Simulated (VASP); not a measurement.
# C on the N site in AlN

How easily does C on the N site form in AlN? The host is relaxed first, then a supercell is run with and without the defect. The start is a cell from a database of measured crystal structures.

Method: PBE; plane waves and PAW (Al, N), in the first sound run; inputs show where later runs differ, in VASP 6.6.1.

The database entry behind the starting cell differs from later determinations by our own check (inner coordinate u about 0.002 short), so it need not match the best structure at ambient conditions.

### Step 1. The host crystal

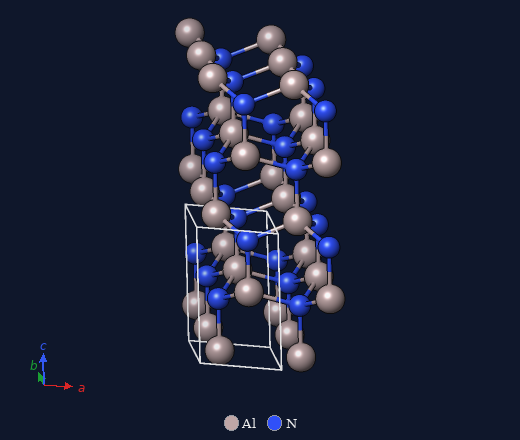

The starting structure, seen slightly off an axis (aluminium light grey, nitrogen blue). 2×3×2 cells are drawn. Some periodic images of atoms are drawn too.

As a file:

```
Al N
1.0
     3.11300    0.00000    0.00000
    -1.55650    2.69594    0.00000
     0.00000    0.00000    4.98100
Al N
2 2
Direct
  0.66667 0.33333 0.50000
  0.33333 0.66667 0.00000
  0.66667 0.33333 0.88000
  0.33333 0.66667 0.38000
```

### Step 2. The host at zero pressure

The later steps need the crystal at this functional's own lattice; a raised cutoff keeps the stress reliable while the cell changes.

File INCAR:

```
SYSTEM = AlN
PREC = Accurate
ENCUT = 520
EDIFF = 1E-06
NELM = 120
ISMEAR = 0
SIGMA = 0.05
LREAL = .FALSE.
ALGO = Normal
GGA = PE
NBANDS = 14
LORBIT = 11
LWAVE = .FALSE.
LCHARG = .FALSE.
IBRION = 2
NSW = 40
ISIF = 3
EDIFFG = -0.02
POTIM = 0.4
```

File POSCAR:

```
AlN
1.0
    3.1130000000      0.0000000000      0.0000000000
   -1.5565000000      2.6959370820      0.0000000000
    0.0000000000      0.0000000000      4.9810000000
Al N
2 2
Direct
    0.6666666667      0.3333333333      0.5000000000
    0.3333333333      0.6666666667      0.0000000000
    0.6666666667      0.3333333333      0.8800000000
    0.3333333333      0.6666666667      0.3800000000
```

File KPOINTS:

```
Automatic mesh
0
Gamma
5 5 3
0 0 0
```

Potentials, in the order of the species: Al and N (PBE family, release 64).

Command:

```console
$ export OMP_NUM_THREADS=5
$ mpirun -np 1 vasp_std
```

The program printed:

```text
[banner, memory and clock lines left out]
running    1 mpi-ranks, on    1 nodes
 distrk:  each k-point on    1 cores,    1 groups
 distr:  one band on    1 cores,    1 groups
 Offloading initialized ...    1 GPUs detected
 POSCAR found type information on POSCAR AlN
 POSCAR found :  2 types and       4 ions
 LDA part: xc-table for (Slater+PW92), standard interpolation
 POSCAR, INCAR and KPOINTS ok, starting setup
 FFT: planning ... GRIDC
 FFT: planning ... GRID_SOFT
 FFT: planning ... GRID
 WAVECAR not read
 entering main loop
       N       E                     dE             d eps       ncg     rms          rms(c)
DAV:   1     0.470453730017E+02    0.47045E+02   -0.75017E+03   280   0.103E+03
DAV:   2    -0.309556872858E+02   -0.78001E+02   -0.71755E+02   384   0.202E+02
DAV:   3    -0.344921640825E+02   -0.35365E+01   -0.35241E+01   382   0.461E+01
DAV:   4    -0.345165196626E+02   -0.24356E-01   -0.24353E-01   310   0.446E+00
DAV:   5    -0.345168637363E+02   -0.34407E-03   -0.34405E-03   388   0.532E-01    0.122E+01
DAV:   6    -0.297537918665E+02    0.47631E+01   -0.13242E+01   340   0.271E+01    0.421E+00
DAV:   7    -0.297746614648E+02   -0.20870E-01   -0.68644E-01   304   0.621E+00    0.293E+00
DAV:   8    -0.297677184230E+02    0.69430E-02   -0.66873E-02   310   0.255E+00    0.535E-01
DAV:   9    -0.297627676027E+02    0.49508E-02   -0.16129E-02   376   0.936E-01    0.244E-01
DAV:  10    -0.297633743212E+02   -0.60672E-03   -0.22825E-03   334   0.330E-01    0.127E-01
DAV:  11    -0.297632973152E+02    0.77006E-04   -0.19794E-04   364   0.109E-01    0.323E-02
DAV:  12    -0.297632999671E+02   -0.26519E-05   -0.10700E-05   346   0.296E-02    0.787E-03
DAV:  13    -0.297632998589E+02    0.10818E-06   -0.42963E-06   376   0.160E-02
   1 F= -.29763300E+02 E0= -.29763300E+02  d E =-.297633E+02
 curvature:   0.00 expect dE= 0.000E+00 dE for cont linesearch  0.000E+00
 trial: gam= 0.00000 g(F)=  0.269E-02 g(S)=  0.246E-01 ort = 0.000E+00 (trialstep = 0.100E+01)
 search vector abs. value=  0.273E-01
 bond charge predicted
       N       E                     dE             d eps       ncg     rms          rms(c)
DAV:   1    -0.298005396759E+02   -0.37240E-01   -0.89950E-01   310   0.791E+00    0.116E+00
DAV:   2    -0.297704718146E+02    0.30068E-01   -0.81960E-02   346   0.224E+00    0.311E-01
DAV:   3    -0.297699808838E+02    0.49093E-03   -0.57381E-03   340   0.588E-01    0.114E-01
DAV:   4    -0.297697286920E+02    0.25219E-03   -0.34004E-04   346   0.158E-01    0.524E-02
DAV:   5    -0.297696791599E+02    0.49532E-04   -0.76767E-05   352   0.683E-02    0.201E-02
DAV:   6    -0.297696778605E+02    0.12994E-05   -0.41275E-06   328   0.184E-02    0.877E-03
DAV:   7    -0.297696774120E+02    0.44850E-06   -0.13775E-06   200   0.876E-03
   2 F= -.29769677E+02 E0= -.29769677E+02  d E =-.637755E-02
 trial-energy change:   -0.006378  1 .order   -0.006771   -0.027288    0.013746
 step:   0.6520(harm=  0.6650)  dis= 0.00332  next Energy=   -29.772086 (dE=-0.879E-02)
 bond charge predicted
       N       E                     dE             d eps       ncg     rms          rms(c)
DAV:   1    -0.297757792115E+02   -0.61014E-02   -0.10938E-01   310   0.278E+00    0.404E-01
DAV:   2    -0.297721591504E+02    0.36201E-02   -0.98050E-03   346   0.772E-01    0.110E-01
DAV:   3    -0.297720945270E+02    0.64623E-04   -0.69936E-04   340   0.207E-01    0.397E-02
DAV:   4    -0.297720651113E+02    0.29416E-04   -0.38819E-05   352   0.538E-02    0.188E-02
DAV:   5    -0.297720603560E+02    0.47554E-05   -0.90357E-06   364   0.237E-02    0.728E-03
DAV:   6    -0.297720605377E+02   -0.18167E-06   -0.49437E-07   212   0.660E-03
   3 F= -.29772061E+02 E0= -.29772061E+02  d E =-.876068E-02
 curvature:  -0.33 expect dE=-0.758E-05 dE for cont linesearch -0.231E-06
 trial: gam=-0.00422 g(F)=  0.872E-05 g(S)=  0.141E-04 ort = 0.138E-03 (trialstep = 0.930E+00)
 search vector abs. value=  0.221E-04
 reached required accuracy - stopping structural energy minimisation
```

Elapsed: 31 s, on 1 × NVIDIA H100 80GB HBM3, 81559 MiB with 1 MPI rank of AMD EPYC 7R13 (Zen 3), card shared with another run, shared host; peak memory 1.7 GiB.

Lines that name or quote the potential files are left out of all logs, and their timing lines are given in words.

Parts of OUTCAR (step 2):

```text
ion  position               nearest neighbor table
   1  0.667  0.333  0.500-   3 1.89   4 1.89   4 1.89   4 1.89   2 3.07   2 3.07   2 3.07   2 3.07
                             2 3.07   2 3.07
   2  0.333  0.667  0.000-   4 1.89   3 1.89   3 1.89   3 1.89   1 3.07   1 3.07   1 3.07   1 3.07
                             1 3.07   1 3.07
   3  0.667  0.333  0.880-   1 1.89   2 1.89   2 1.89   2 1.89
   4  0.333  0.667  0.380-   2 1.89   1 1.89   1 1.89   1 1.89

  LATTYP: Found a hexagonal cell.
 ALAT       =     3.1130000000
 C/A-ratio  =     1.6000642467

 Subroutine GETGRP returns: Found 12 space group operations
 (whereof  6 operations were pure point group operations)

The static configuration has the point symmetry C_3v.
 The point group associated with its full space group is C_6v.

 Found     10 irreducible k-points:

   k-points           NKPTS =     10   k-points in BZ     NKDIM =     10   number of bands    NBANDS=     14

   dimension x,y,z NGX =    24 NGY =   24 NGZ =   40
   dimension x,y,z NGXF=    48 NGYF=   48 NGZF=   80

   ENCUT  =  520.0 eV  38.22 Ry    6.18 a.u.   5.79  5.79  9.26*2*pi/ulx,y,z

   NELECT =      16.0000    total number of electrons

 k-points in reciprocal lattice and weights: Automatic mesh
   0.00000000  0.00000000  0.00000000       0.013
   0.20000000  0.00000000  0.00000000       0.080
   0.40000000  0.00000000  0.00000000       0.080
   0.20000000  0.20000000  0.00000000       0.080
   0.40000000  0.20000000  0.00000000       0.080
   0.00000000  0.00000000  0.33333333       0.027
   0.20000000  0.00000000  0.33333333       0.160
   0.40000000  0.00000000  0.33333333       0.160
   0.20000000  0.20000000  0.33333333       0.160
   0.40000000  0.20000000  0.33333333       0.160

 average (electrostatic) potential at core
       1 -71.9083       2 -71.9083       3 -60.1252       4 -60.1252

 E-fermi :   6.2290

 k-point     1 :       0.0000    0.0000    0.0000
  band No.  band energies     occupation
    ...
      4       5.1405      2.00000
      5       5.1405      2.00000
      6       5.7818      2.00000
      7       5.7818      2.00000
      8       5.9771      2.00000
      9      10.0364      0.00000
     10      12.5070      0.00000
     11      16.4442      0.00000
     12      17.0229      0.00000
     13      17.0229      0.00000
    ...

 k-point     2 :       0.2000    0.0000    0.0000
  band No.  band energies     occupation
    ...
      4       3.2693      2.00000
      5       4.1088      2.00000
      6       4.6297      2.00000
      7       5.6548      2.00000
      8       5.7214      2.00000
      9      11.6560      0.00000
     10      13.6829      0.00000
     11      14.5918      0.00000
     12      15.6032      0.00000
     13      17.8606      0.00000
    ...

 k-point     3 :       0.4000    0.0000    0.0000
  band No.  band energies     occupation
    ...
      4       2.1029      2.00000
      5       2.2312      2.00000
      6       4.0195      2.00000
      7       4.6878      2.00000
      8       5.3540      2.00000
      9      11.9177      0.00000
     10      12.0693      0.00000
     11      13.9361      0.00000
     12      16.1267      0.00000
     13      16.9634      0.00000
    ...

  Total        0.0194315      0.0194315     -0.0265632      0.0000000      0.0000000      0.0000000
  in kB        0.7322304      0.7322304     -1.0009727      0.0000000      0.0000000      0.0000000
  external PRESSURE =       0.1544961 kB  Pullay stress =       0.0000000 kB

  energy-cutoff  :      520.00
  volume of cell :       42.52
      direct lattice vectors                 reciprocal lattice vectors
     3.127950824  0.000000000 -0.000000000     0.319698121  0.184577796 -0.000000000
    -1.563975412  2.708884875  0.000000000    -0.000000000  0.369155592  0.000000000
     0.000000000  0.000000000  5.017859926     0.000000000  0.000000000  0.199288146

 POSITION                                       TOTAL-FORCE (eV/Angst)
 -----------------------------------------------------------------------------------
      1.56398      0.90296      2.50557         0.000000     -0.000000     -0.007517
     -0.00000      1.80592      5.01450        -0.000000      0.000000     -0.007517
      1.56398      0.90296      4.41908         0.000000      0.000000      0.007517
     -0.00000      1.80592      1.91015        -0.000000     -0.000000      0.007517
 -----------------------------------------------------------------------------------
    total drift:                               -0.000000     -0.000000      0.000796

  FREE ENERGIE OF THE ION-ELECTRON SYSTEM (eV)
  ---------------------------------------------------
  free  energy   TOTEN  =       -29.7720605377 eV

  energy  without entropy=      -29.7720605377  energy(sigma->0) =      -29.77206054

 reached required accuracy - stopping structural energy minimisation

 total charge
# of ion       s       p       d       tot
------------------------------------------
    1        0.366   0.431   0.000   0.797
    2        0.366   0.431   0.000   0.797
    3        1.222   2.628   0.000   3.850
    4        1.222   2.628   0.000   3.850
--------------------------------------------------
tot          3.174   6.119   0.000   9.293

[... 3 further parts left out ...]
```

CONTCAR:

```
AlN
    1.000000000000000
     3.1279508239173053    0.0000000000000000   -0.0000000000000000
    -1.5639754119586526    2.7088848753201686    0.0000000000000000
     0.0000000000000000    0.0000000000000000    5.0178599263757917
  Al              N
     2     2
Direct
     0.6666666667000030    0.3333333332999970    0.4993296511187048
     0.3333333332999970    0.6666666667000030    0.9993296511187048
     0.6666666667000030    0.3333333332999970    0.8806703488812978
     0.3333333332999970    0.6666666667000030    0.3806703488812978
```

The gap is read on the k-mesh alone, so it is an upper bound where the band edges lie off the mesh. The run keeps the 12 symmetry operations of its start, so it cannot find a distortion of lower symmetry.

Step by step:

| step | energy less that of the first step (eV) | largest force (eV/Å) | pressure (GPa) | volume (Å³) |
| --- | --- | --- | --- | --- |
| 1 | 0.0000 | 0.1319 | 3.45 | 41.80 |
| 2 | -0.0064 | 0.0502 | -1.72 | 42.90 |
| 3 | -0.0088 | 0.0075 | 0.02 | 42.52 |

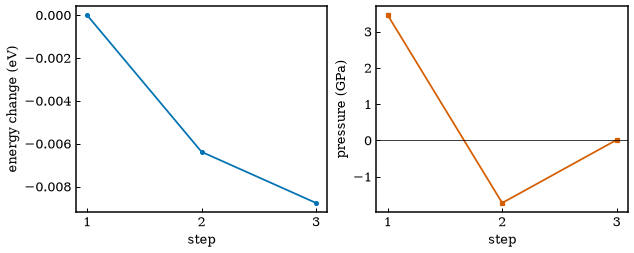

Energy and pressure along the relaxation.

| conventional cell, symmetrised | before | after | change |
| --- | --- | --- | --- |
| a (Å) | 3.113 | 3.128 | +0.5 % |
| b (Å) | 3.113 | 3.128 | +0.5 % |
| c (Å) | 4.981 | 5.018 | +0.7 % |
| volume (Å³/atom) | 10.45 | 10.63 | +1.7 % |

The relaxed structure:

```cif
data_structure
_symmetry_space_group_name_H-M 'P 1'
_symmetry_Int_Tables_number 1
_cell_length_a 3.1280
_cell_length_b 3.1280
_cell_length_c 5.0179
_cell_angle_alpha 90.000
_cell_angle_beta 90.000
_cell_angle_gamma 120.000
_cell_volume 42.52
loop_
_atom_site_label
_atom_site_type_symbol
_atom_site_fract_x
_atom_site_fract_y
_atom_site_fract_z
_atom_site_occupancy
Al1 Al 0.66667 0.33333 0.49933 1
Al2 Al 0.33333 0.66667 0.99933 1
N3 N 0.66667 0.33333 0.88067 1
N4 N 0.33333 0.66667 0.38067 1
```

A gap read on the k-mesh alone can miss the band edges.

This step gave:

```
electronic cycles              : 26
electrons                      : 16
free energy (TOTEN)            : -29.77 eV
Fermi energy                   : 6.229 eV
metallic                       : no
gap on the k-mesh              : 4.059 eV
least direct gap on the k-mesh : 4.059 eV
```

The run ended after 3 ionic steps, 0.009 eV below its first step, once forces and stress met EDIFFG = -0.02.

(Continued in part 2 of 18.)

[Lines on the potential files, build, host, timing and source positions are cut from VASP's logs without a mark.]

[Logs are printed without paths, hosts, clocks, repeated set-up lines and the standing remarks that a program may print on its own settings, such as how far it seeks lower states.]

[Hosts, paths, dates, database ids (printed as entryN), source tags and the programs' standing remarks are cut or masked in the printed files.]

[Runs that stopped without an error message from VASP are left out.]

[In band tables of VASP the shares of atoms and orbitals are scaled to a sum of 1 inside the atoms' spheres.]
